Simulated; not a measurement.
# CHGeP (singlet): correlated methods under varied settings at a displaced geometry (v2)

What do other methods and options give for CHGeP (singlet) at this geometry, and how long do they take?

Method: the settings change from run to run; program: unnamed code, Gaussian basis.

12 further runs of the same task are left out: 4 that didn't finish, 8 set aside as unsound or not needed.

## (1) The geometry

The geometry is a PBE0/def2-TZVP stationary point (not a proven minimum) with its atoms shifted at random (size 0.100 Å). No spin-orbit coupling is included. The filled d shell of Ge may be among the frozen orbitals whatever the setting's name suggests; the logs give the count.

4 atoms, charge 0, spin multiplicity 1.

Atoms are counted from 1 here; the program's logs count them from 0.

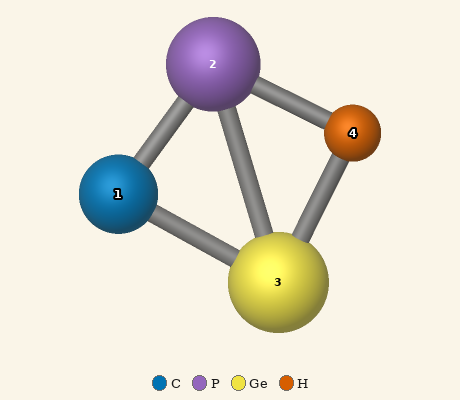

The structure; carbon blue, phosphorus purple, germanium yellow, hydrogen orange; atoms are numbered from 1 in the order of the file.

## (2) HF/6-31G*

The input, in.yaml:

```yaml
crystal:
  periodic: [false, false, false]
  atoms:
    - {symbol: C, position_ang: [0.098795, -1.153936, 0.701929]}
    - {symbol: P, position_ang: [-0.066079, 0.277420, 1.590965]}
    - {symbol: Ge, position_ang: [0.010541, 0.053411, -0.799770]}
    - {symbol: H, position_ang: [0.093650, 1.376097, 0.383431]}
basis:
  gaussian: {orbitals: "6-31G*"}
magnetization: {spin_polarized: false}
hamiltonian: {xc: hf}
output: {orbitals: {seedname: orbitals}}
```

Launch:

```sh
$ dft run in.yaml --threads 1 --pin off --events-out ev --progress --plain --max-ram 2393MiB
```

Log:

```text
Functional definition: HF
  name "HF"
  cite "Fock, Z. Phys. 61, 126 (1930) doi:10.1007/BF01340294"
  parent pbe
  exchange = exact_x
  correlation = 0
651 factors; integrals over basis functions are off by at most 8.6e-4 eV
mean field evaluation 1: about -66777.6948 eV, gradient 2.4e1 eV
mean field evaluation 2: about -66777.7282 eV, gradient 2.4e1 eV
mean field evaluation 4: about -66779.5441 eV, gradient 2.8e0 eV
mean field evaluation 8: about -66779.6256 eV, gradient 2.9e-1 eV
mean field evaluation 16: about -66763.5520 eV, gradient 2.6e1 eV
mean field -66779.62664791 eV, -2454.1060144541 hartree, gradient 1.1e-5 eV, S^2 0.000000; 0 other end points of the search recorded, 0 dependent functions left out
reference -66779.62664791 eV, -2454.1060144541 hartree; 27, 27 occupied and 44, 44 virtual orbitals, 651 factors
Total energy: -66779.62664791 eV, -2454.1060144541 hartree
```

It took 0.84 s on 1 thread of Arm Neoverse V2, shared host.

## (3) MRCISD+Q(2,6)/STO-3G

in.yaml: that of step 2 with these lines changed.

```diff
@@ -8,5 +8,4 @@
 basis:
-  gaussian: {orbitals: "6-31G*"}
-magnetization: {spin_polarized: false}
-hamiltonian: {xc: hf}
-output: {orbitals: {seedname: orbitals}}
+  gaussian: {orbitals: STO-3G}
+correlation: {method: fic_mrcisd_q, electrons: outside_noble_gas, active_space: {window: {electrons: 2, orbitals: 6}}}
+scf: {lower_state_search: off}
```

Same command.

Log, shortened:

```text
Functional definition: HF
  name "HF"
  cite "Fock, Z. Phys. 61, 126 (1930) doi:10.1007/BF01340294"
  parent pbe
[...]
354 factors; integrals over basis functions are off by at most 2.2e-5 eV
[...]
mean field -66026.47279800 eV, -2426.4281209759 hartree, gradient 1.8e-6 eV, S^2 0.000000; 0 other end points of the search recorded, 0 dependent functions left out
reference -66026.47279800 eV, -2426.4281209759 hartree; 27, 27 occupied and 6, 6 virtual orbitals, 354 factors
state -66027.25750078 eV, -2426.4569582709 hartree
contracted CI cycle   1: correlation 0.00000000 eV, 0.0000000000 hartree, residual 1.21e1 eV
contracted CI cycle   2: correlation -3.44478228 eV, -0.1265934138 hartree, residual 3.09e0 eV
contracted CI cycle   3: correlation -3.74493941 eV, -0.1376239849 hartree, residual 1.06e0 eV
contracted CI cycle   4: correlation -3.77776060 eV, -0.1388301414 hartree, residual 3.97e-1 eV
contracted CI cycle   5: correlation -3.78312341 eV, -0.1390272209 hartree, residual 1.61e-1 eV
contracted CI cycle   6: correlation -3.78400849 eV, -0.1390597472 hartree, residual 6.70e-2 eV
contracted CI cycle   7: correlation -3.78417963 eV, -0.1390660364 hartree, residual 2.98e-2 eV
contracted CI cycle   8: correlation -3.78421321 eV, -0.1390672704 hartree, residual 1.28e-2 eV
contracted CI cycle   9: correlation -3.78422011 eV, -0.1390675240 hartree, residual 6.56e-3 eV
contracted CI cycle  10: correlation -3.78422214 eV, -0.1390675987 hartree, residual 3.57e-3 eV
contracted CI cycle  11: correlation -3.78422264 eV, -0.1390676171 hartree, residual 1.51e-3 eV
contracted CI cycle  12: correlation -3.78422272 eV, -0.1390676199 hartree, residual 5.72e-4 eV
state -66027.25750078 eV, -2426.4569582709 hartree; corrected -66031.48075361 eV, -2426.6121599500 hartree
WARN: 1 active orbitals are nearly empty or full. The corrections depend on them more than the energy does, and are more stable in an active space without them
Total energy: -66031.48075361 eV, -2426.6121599500 hartree
Checks for a lower state left out: stability, starts, cluster_reference, orbital_swaps, neighbouring_geometries, increment
```

It took 1.5 s on 1 thread of Arm Neoverse V2, shared host.

From the report: 36 determinants; active occupations 1.90, 0.09, 0.01, 0.00, 0.00, 0.00. The report marks this result as in doubt.

## (4) CCSD on RHF/6-31G*

in.yaml: that of step 3 with these lines changed.

```diff
@@ -8,4 +8,4 @@
 basis:
-  gaussian: {orbitals: STO-3G}
-correlation: {method: fic_mrcisd_q, electrons: outside_noble_gas, active_space: {window: {electrons: 2, orbitals: 6}}}
-scf: {lower_state_search: off}
+  gaussian: {orbitals: "6-31G*", fitting: {mean_field: def2-universal-jkfit}}
+magnetization: {spin_polarized: false}
+correlation: {method: ccsd, electrons: outside_noble_gas}
```

Launched as before.

Log, shortened:

```text
Functional definition: HF
  name "HF"
  cite "Fock, Z. Phys. 61, 126 (1930) doi:10.1007/BF01340294"
  parent pbe
[...]
487 factors; integrals over basis functions are off by at most 9.1e-2 eV
[...]
mean field -66779.62267005 eV, -2454.1058682704 hartree, gradient 1.8e-6 eV, S^2 0.000000; 1 other end points of the search recorded, 0 dependent functions left out
20 core orbitals not correlated: weight in the atoms' cores, before any rotation towards them, 0.999 or more for the frozen orbitals, at most 0.001 for the correlated occupied ones
reference -66779.62267005 eV, -2454.1058682704 hartree; 7, 7 occupied and 44, 44 virtual orbitals, 487 factors
second order -8.49721379 eV of doubles, -0.00000000 eV of singles
cycle   1  -8.66839477 eV  change   -1.7e-1 eV  update   1.2e-1
[...]
cycle  13  -9.17982139 eV  change   -1.4e-5 eV  update   1.1e-5
Total energy: -66788.80249144 eV, -2454.4432204843 hartree
```

Run time: 1.6 s. Hardware: 1 thread of Arm Neoverse V2, shared host.

From the report: correlation -9.1798 eV; T1 0.028; largest double amplitude 0.06.

## (5) CCSD on RHF/cc-pVDZ

in.yaml: that of step 4 with these lines changed.

```diff
@@ -8,4 +8,4 @@
 basis:
-  gaussian: {orbitals: "6-31G*", fitting: {mean_field: def2-universal-jkfit}}
+  gaussian: {orbitals: cc-pVDZ}
 magnetization: {spin_polarized: false}
-correlation: {method: ccsd, electrons: outside_noble_gas}
+correlation: {method: ccsd, electrons: all, diis_vectors: 2}
```

Launched as before.

Log, shortened:

```text
Functional definition: HF
  name "HF"
  cite "Fock, Z. Phys. 61, 126 (1930) doi:10.1007/BF01340294"
  parent pbe
[...]
699 factors; integrals over basis functions are off by at most 1.3e-3 eV
[...]
mean field -66787.40620921 eV, -2454.3919080587 hartree, gradient 1.4e-6 eV, S^2 0.000000; 2 other end points of the search recorded, 0 dependent functions left out
reference -66787.40620921 eV, -2454.3919080587 hartree; 27, 27 occupied and 37, 37 virtual orbitals, 699 factors
second order -9.85753184 eV of doubles, -0.00000000 eV of singles
cycle   1  -9.94099262 eV  change   -8.3e-2 eV  update   1.2e-1
[...]
cycle  12  -10.47525213 eV  change   -1.3e-5 eV  update   5.1e-5
Total energy: -66797.88146135 eV, -2454.7768664742 hartree
```

Wall time 6 s (1 thread of Arm Neoverse V2, shared host).

From the report: correlation -10.4753 eV; T1 0.014; largest double amplitude 0.06.

## (6) MP2 on RHF/6-31G*

in.yaml: that of step 5 with these lines changed.

```diff
@@ -8,4 +8,6 @@
 basis:
-  gaussian: {orbitals: cc-pVDZ}
+  gaussian: {orbitals: "6-31G*"}
 magnetization: {spin_polarized: false}
-correlation: {method: ccsd, electrons: all, diis_vectors: 2}
+correlation: {method: mp2, electrons: outside_noble_gas}
+accuracy: high
+output: {forces: true}
```

Same command.

Log, shortened:

```text
Functional definition: HF
  name "HF"
  cite "Fock, Z. Phys. 61, 126 (1930) doi:10.1007/BF01340294"
  parent pbe
[...]
1384 factors; integrals over basis functions are off by at most 4.8e-9 eV
[...]
mean field -66779.62683062 eV, -2454.1060211684 hartree, gradient 1.9e-8 eV, S^2 0.000000; 1 other end points of the search recorded, 0 dependent functions left out
20 core orbitals not correlated: weight in the atoms' cores, before any rotation towards them, 0.999 or more for the frozen orbitals, at most 0.001 for the correlated occupied ones
reference -66779.62683062 eV, -2454.1060211684 hartree; 7, 7 occupied and 44, 44 virtual orbitals, 1384 factors
second order -8.49876816 eV of doubles, -0.00000000 eV of singles
[...]
Total energy: -66788.12559878 eV, -2454.4183451376 hartree
Atom 0 at     0.098795    -1.153936     0.701929 Å, force    -0.356642    -0.532762     0.468977 eV/Å
Atom 1 at    -0.066079     0.277420     1.590965 Å, force     0.425338    -0.330370    -0.158784 eV/Å
Atom 2 at     0.010541     0.053411    -0.799770 Å, force     0.290282    -0.012363    -0.346330 eV/Å
Atom 3 at     0.093650     1.376097     0.383431 Å, force    -0.358978     0.875495     0.036138 eV/Å
Dipole moment:    -0.038842     0.442959    -0.160270 e Å
```

Run time: 5.5 s. Hardware: 1 thread of Arm Neoverse V2, shared host.

## (7) BCCD(T) on RHF/cc-pVDZ

in.yaml: that of step 6 with these lines changed.

```diff
@@ -8,6 +8,4 @@
 basis:
-  gaussian: {orbitals: "6-31G*"}
+  gaussian: {orbitals: cc-pVDZ}
 magnetization: {spin_polarized: false}
-correlation: {method: mp2, electrons: outside_noble_gas}
-accuracy: high
-output: {forces: true}
+correlation: {method: bccd_t, electrons: outside_noble_gas, diis_vectors: 4}
```

Same command.

Log, shortened:

```text
Functional definition: HF
  name "HF"
  cite "Fock, Z. Phys. 61, 126 (1930) doi:10.1007/BF01340294"
  parent pbe
[...]
699 factors; integrals over basis functions are off by at most 1.3e-3 eV
[...]
mean field -66787.40620921 eV, -2454.3919080587 hartree, gradient 1.4e-6 eV, S^2 0.000000; 2 other end points of the search recorded, 0 dependent functions left out
20 core orbitals not correlated: weight in the atoms' cores, before any rotation towards them, 0.999 or more for the frozen orbitals, at most 0.001 for the correlated occupied ones
reference -66787.40620921 eV, -2454.3919080587 hartree; 7, 7 occupied and 37, 37 virtual orbitals, 699 factors
second order -8.81931792 eV of doubles, -0.00000000 eV of singles
cycle   1  -9.03972958 eV  change   -2.2e-1 eV  update   1.2e-1
[...]
cycle  14  -9.47402951 eV  change    1.3e-5 eV  update   1.5e-5
perturbative correction -0.60660246 eV, -0.0222922291 hartree
Total energy: -66797.48684118 eV, -2454.7623644505 hartree
```

It took 2.3 s on 1 thread of Arm Neoverse V2, shared host.

From the report: correlation -10.0806 eV; largest double amplitude 0.07.

## (8) CASSCF(2,2)/STO-3G

in.yaml: that of step 7 with these lines changed.

```diff
@@ -8,4 +8,4 @@
 basis:
-  gaussian: {orbitals: cc-pVDZ}
-magnetization: {spin_polarized: false}
-correlation: {method: bccd_t, electrons: outside_noble_gas, diis_vectors: 4}
+  gaussian: {orbitals: STO-3G, point_charges: [{charge: -0.50, position_ang: [4.438, -0.689, -0.856]}]}
+correlation: {active_space: {window: {electrons: 2, orbitals: 2}, states: [{multiplicity: 1, weights: [1, 0.5]}, {multiplicity: 3, weights: [1]}], root: 1}}
+scf: {lower_state_search: full}
```

Same command.

Log:

```text
Functional definition: HF
  name "HF"
  cite "Fock, Z. Phys. 61, 126 (1930) doi:10.1007/BF01340294"
  parent pbe
  exchange = exact_x
  correlation = 0
515 factors; integrals over basis functions are off by at most 3.5e-8 eV
mean field evaluation 1: about -66025.1607 eV, gradient 1.9e1 eV
mean field evaluation 2: about -66025.2003 eV, gradient 1.9e1 eV
mean field evaluation 4: about -66026.5084 eV, gradient 1.8e0 eV
mean field evaluation 8: about -66026.5630 eV, gradient 1.7e-4 eV
mean field -66026.56243095 eV, -2426.4314149260 hartree, gradient 2.1e-6 eV, S^2 0.000000; 0 other end points of the search recorded, 0 dependent functions left out
reference -66026.56243095 eV, -2426.4314149260 hartree; 27, 27 occupied and 6, 6 virtual orbitals, 515 factors
state -66026.51798498 eV, -2426.4297815667 hartree
state -66023.00594560 eV, -2426.3007165000 hartree
state -66025.01954977 eV, -2426.3747150883 hartree
Total energy: -66023.00594560 eV, -2426.3007165000 hartree
```

It took 1.3 s on 1 thread of Arm Neoverse V2, shared host.

From the report: 4 determinants; active occupations (of the averaged states) 1.39, 0.61.

## (9) CCSD(T) on UHF/cc-pVDZ

The input, in.yaml:

```yaml
crystal:
  periodic: [false, false, false]
  atoms:
    - {symbol: C, position_ang: [0.098795, -1.153936, 0.701929]}
    - {symbol: P, position_ang: [-0.066079, 0.277420, 1.590965]}
    - {symbol: Ge, position_ang: [0.010541, 0.053411, -0.799770]}
    - {symbol: H, position_ang: [0.093650, 1.376097, 0.383431]}
basis:
  gaussian: {orbitals: cc-pVDZ}
magnetization: {spin_polarized: true, initial_magnetization: 0}
hamiltonian: {pseudopotentials: {relativity: scalar}}
correlation: {method: ccsd_t, electrons: valence}
```

Launched as before.

Log, shortened:

```text
Functional definition: HF
  name "HF"
  cite "Fock, Z. Phys. 61, 126 (1930) doi:10.1007/BF01340294"
  parent pbe
[...]
699 factors; integrals over basis functions are off by at most 1.3e-3 eV
[...]
mean field -67273.42780125 eV, -2472.2528721289 hartree, gradient 2.4e-6 eV, S^2 0.000000; 9 other end points of the search recorded, 0 dependent functions left out
determinant -67273.42780125 eV, -2472.2528721289 hartree, with singles and doubles -67283.44021058 eV, -2472.6208213851 hartree
determinant -67272.24434208 eV, -2472.2093808063 hartree, with singles and doubles -67281.26486291 eV, -2472.5408788325 hartree
determinant -67272.23714046 eV, -2472.2091161517 hartree, with singles and doubles -67281.29654206 eV, -2472.5420430200 hartree
determinant -67271.00736441 eV, -2472.1639227157 hartree, with singles and doubles -67280.37710605 eV, -2472.5082543699 hartree
15 core orbitals not correlated: weight in the atoms' cores, before any rotation towards them, 1.000 or more for the frozen orbitals, at most 0.000 for the correlated occupied ones
reference -67273.42780125 eV, -2472.2528721289 hartree; 12, 12 occupied and 37, 37 virtual orbitals, 699 factors
second order -9.34908143 eV of doubles, -0.00000000 eV of singles
cycle   1  -10.01140318 eV  change    1.0e-3 eV  update   1.3e-3
[...]
cycle   8  -10.01169442 eV  change    7.0e-6 eV  update   9.7e-6
perturbative correction -0.59560337 eV, -0.0218880200 hartree
Total energy: -67284.03509904 eV, -2472.6426831326 hartree
Relativity: scalar
```

Wall time 17 s (1 thread of Arm Neoverse V2, shared host).

From the report: ⟨S²⟩ of the determinant 0.000 (pure singlet: 0.00); correlation -10.6073 eV; T1 0.020; largest double amplitude 0.06.

## (10) BCCD on RHF/def2-SVP

The input, in.yaml:

```yaml
crystal:
  periodic: [false, false, false]
  atoms:
    - {symbol: C, position_ang: [0.098795, -1.153936, 0.701929]}
    - {symbol: P, position_ang: [-0.066079, 0.277420, 1.590965]}
    - {symbol: Ge, position_ang: [0.010541, 0.053411, -0.799770]}
    - {symbol: H, position_ang: [0.093650, 1.376097, 0.383431]}
basis:
  gaussian: {orbitals: def2-SVP}
magnetization: {spin_polarized: false}
correlation: {method: bccd, electrons: outside_noble_gas}
accuracy: high
output: {forces: true}
```

Launched as before.

Log, shortened:

```text
Functional definition: HF
  name "HF"
  cite "Fock, Z. Phys. 61, 126 (1930) doi:10.1007/BF01340294"
  parent pbe
[...]
1389 factors; integrals over basis functions are off by at most 4.3e-9 eV
[...]
mean field -66777.06087446 eV, -2454.0117240189 hartree, gradient 2.7e-8 eV, S^2 0.000000; 2 other end points of the search recorded, 0 dependent functions left out
20 core orbitals not correlated: weight in the atoms' cores, before any rotation towards them, 0.999 or more for the frozen orbitals, at most 0.001 for the correlated occupied ones
reference -66777.06087446 eV, -2454.0117240189 hartree; 7, 7 occupied and 42, 42 virtual orbitals, 1389 factors
second order -8.79613448 eV of doubles, -0.00000000 eV of singles
cycle   1  -8.99628915 eV  change   -2.0e-1 eV  update   1.2e-1
[...]
cycle  30  -9.43394020 eV  change  -8.3e-10 eV  update   1.1e-9
[...]
Total energy: -66786.49481467 eV, -2454.3584149269 hartree
Atom 0 at     0.098795    -1.153936     0.701929 Å, force    -0.307990    -0.162884     0.413761 eV/Å
Atom 1 at    -0.066079     0.277420     1.590965 Å, force     0.356555    -0.342568     0.050962 eV/Å
Atom 2 at     0.010541     0.053411    -0.799770 Å, force     0.253430     0.019268    -0.464571 eV/Å
Atom 3 at     0.093650     1.376097     0.383431 Å, force    -0.301995     0.486184    -0.000152 eV/Å
Dipole moment:    -0.033741     0.456059    -0.226684 e Å
```

Wall time 13 s (1 thread of Arm Neoverse V2, shared host); peak memory 0.32 GiB.

From the report: correlation -9.4339 eV; largest double amplitude 0.07.

## (11) All runs side by side

 † marks a result that the program doubts.

| level | correlated | functions | energy (eV) | time |
| --- | --- | --- | --- | --- |
| HF/6-31G* |  | 71 | -66779.6266 | 0.84 s |
| MRCISD+Q(2,6)/STO-3G † | outside noble gas | 33 | -66031.4808 | 1.5 s |
| CCSD on RHF/6-31G* | outside noble gas | 71 | -66788.8025 | 1.6 s |
| CCSD on RHF/cc-pVDZ | all | 64 | -66797.8815 | 6 s |
| MP2 on RHF/6-31G* | outside noble gas | 71 | -66788.1256 | 5.5 s |
| BCCD(T) on RHF/cc-pVDZ | outside noble gas | 64 | -66797.4868 | 2.3 s |
| CASSCF(2,2)/STO-3G (excited root 1 of an average, beside a point charge) |  | 33 | -66023.0059 | 1.3 s |
| CCSD(T) on UHF/cc-pVDZ (relativity set) | valence | 64 | -67284.0351 | 17 s |
| BCCD on RHF/def2-SVP | outside noble gas | 69 | -66786.4948 | 13 s |

## (12) Outcome

| quantity | value |
| --- | --- |
| runs | 9 |
| quickest | HF/6-31G*, 0.84 s |
| slowest | CCSD(T) on UHF/cc-pVDZ (relativity set), 17 s |

In words: Total energies in different bases, with other cores or another treatment of relativity can't be set against each other. CCSD(T) on UHF/cc-pVDZ (relativity set) took 20 times as long as HF/6-31G*; the jobs differ in more than the method.
